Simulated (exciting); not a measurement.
```cif
data_structure
_symmetry_space_group_name_H-M 'P 1'
_symmetry_Int_Tables_number 1
_cell_length_a 4.7427
_cell_length_b 4.7427
_cell_length_c 2.6585
_cell_angle_alpha 90.000
_cell_angle_beta 90.000
_cell_angle_gamma 90.000
_cell_volume 59.80
loop_
_atom_site_label
_atom_site_type_symbol
_atom_site_fract_x
_atom_site_fract_y
_atom_site_fract_z
_atom_site_occupancy
Si1 Si 0.00000 0.00000 0.50000 1
Si2 Si 0.50000 0.50000 0.00000 1
Si3 Si 0.50000 0.00000 0.25000 1
Si4 Si 0.00000 0.50000 0.75000 1
```

Space group I4₁/amd; a structure from a database of computed crystals, not necessarily the ambient phase.

Level of theory: exciting sodium, Kohn-Sham DFT of a periodic cell, PW91, all-electron LAPW+lo, shipped species files with second energy derivatives.

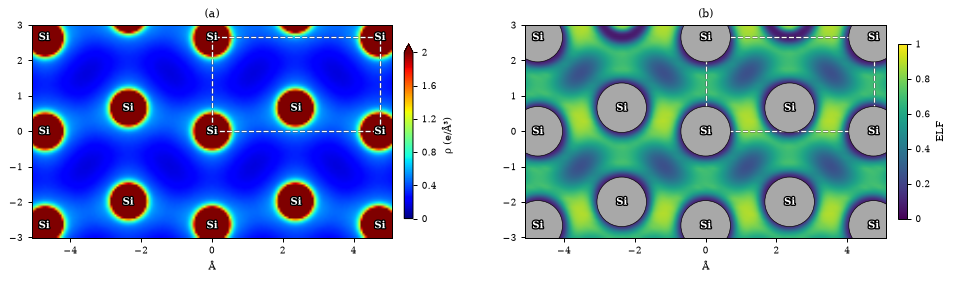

Si. (a) total electron density; (b) ELF on the (100) plane of the conventional cell. Grey discs cover the atomic cores in the ELF map.

**Read the bonding off the picture.**

- The plane passes through Si nuclei.
- Si–Si (2.46 Å): ρ is about 0.46 e/Å³ halfway; the ELF peaks at about 0.90 between the atoms; localised, covalent bonding.
- Between the atoms the lowest density in this plane is 0.17 e/Å³.

Run time: the exciting run behind this (2 atoms in its input) needed 58 s of wall time on one thread of Arm Neoverse V2. The host was shared with other jobs.
